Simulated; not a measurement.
SnS4

```yaml
crystal:
  lattice:
    - [3.78733, 0.00000, 0.00000]
    - [-1.89366, 3.27992, 0.00000]
    - [0.00000, 0.00000, 32.21350]
  atoms:
    - { symbol: Sn, position: [0.00000, 0.00000, 0.00000] }
    - { symbol: Sn, position: [0.66667, 0.33333, 0.33333] }
    - { symbol: Sn, position: [0.33333, 0.66667, 0.66667] }
    - { symbol: S, position: [0.33333, 0.66667, 0.28825] }
    - { symbol: S, position: [0.00000, 0.00000, 0.62159] }
    - { symbol: S, position: [0.66667, 0.33333, 0.95492] }
    - { symbol: S, position: [0.00000, 0.00000, 0.17687] }
    - { symbol: S, position: [0.66667, 0.33333, 0.51020] }
    - { symbol: S, position: [0.33333, 0.66667, 0.84354] }
    - { symbol: S, position: [0.66667, 0.33333, 0.15646] }
    - { symbol: S, position: [0.33333, 0.66667, 0.48980] }
    - { symbol: S, position: [0.00000, 0.00000, 0.82313] }
    - { symbol: S, position: [0.33333, 0.66667, 0.04508] }
    - { symbol: S, position: [0.00000, 0.00000, 0.37841] }
    - { symbol: S, position: [0.66667, 0.33333, 0.71175] }
```

Space group R-3m; a structure generated by program, which may or may not match a known phase.

Level of theory: DFT PBE, scalar-relativistic, plane waves, PAW.

What can the converged valence pseudo-density and electron localisation function tell about the bonding?

Answer. S–S (2.28 Å): ρ is about 0.63 e/Å³ halfway; the ELF peaks at about 0.80 in the valence shell of S, 0.7 Å from its nucleus, and drops to about 0.60 between the two atoms.
Sn–S (2.62 Å): ρ at the midpoint is about 0.41 e/Å³; the ELF peaks at about 0.90 in the valence shell of S, 0.9 Å from its nucleus, and is about 0.55 at the midpoint.
Bader's partition of the density gives Sn +1.52 and S −0.78 to +0.01 e.

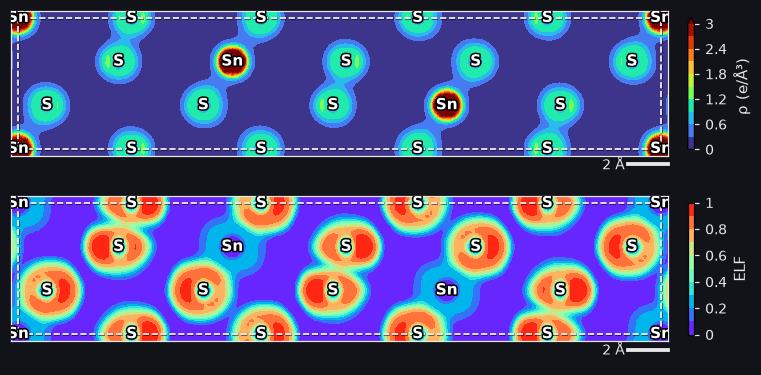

Computed valence pseudo-density and electron localisation function on the (110) plane of the conventional cell, in this order. 

Core electrons are frozen (PAW), and the valence fields are smoothed inside the atomic spheres.

Time and hardware: the PBE single point behind this (5 atoms in its input) took 2.1 min (wall time) on one thread of Arm Neoverse V2, with a peak memory of 1.1 GiB. Command: `dft run input.yaml --threads 1 --pin off --max-ram 2560MiB --backend cpu --events-out ev --progress --plain --runs-dir out`. The host was shared, so the time is rough. The program was a development build.
